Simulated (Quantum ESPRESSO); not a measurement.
# LaCoPO: moments and energy under compression and expansion

LaCoPO (space group P4/nmm, No. 129), with a = 3.991 Å and c = 8.265 Å. Two magnetic states were followed over a range of volumes, computed with PBE in Quantum ESPRESSO (a plane-wave cutoff of 544 eV and 8 × 8 × 4 k-points); the cell was scaled and nothing relaxed.

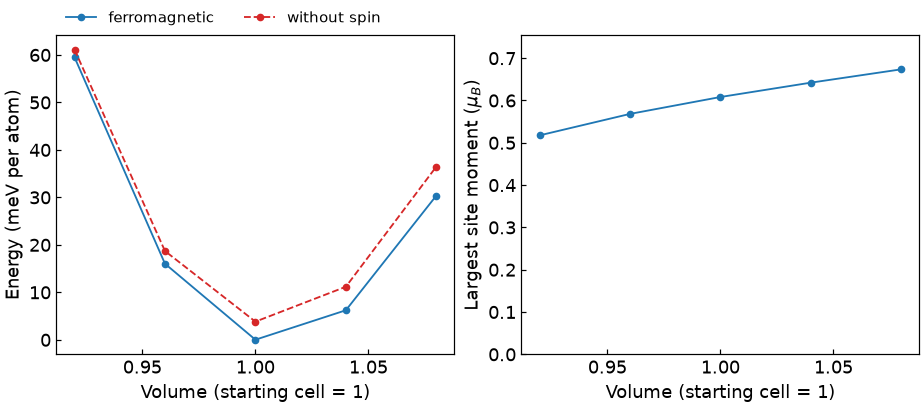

Of the states tried, the ferromagnetic one is lowest at every volume. In the ferromagnetic state the largest moment grows from 0.52 to 0.67 μB as the cell expands from 0.92 to 1.08. The measured Curie temperature is about 44 K (arXiv:0909.5641). The cell is a computed one from the Materials Project, not a measured one.

Wall times in the study that this comes from, which may hold more runs than are used here (Quantum ESPRESSO's pw.x, SCF, LaCoPO, 8 atoms, k-mesh 8×8×4, cutoff 544.2 eV), all on 4 MPI ranks of Arm Neoverse V1, shared host:

| level | runs | wall time |
| --- | --- | --- |
| PBE, spin-polarised | 10 | 3 to 5.8 min each |
| PBE | 5 | 98 s to 1.9 min each |

[This study's Quantum ESPRESSO runs used version 7.5.]
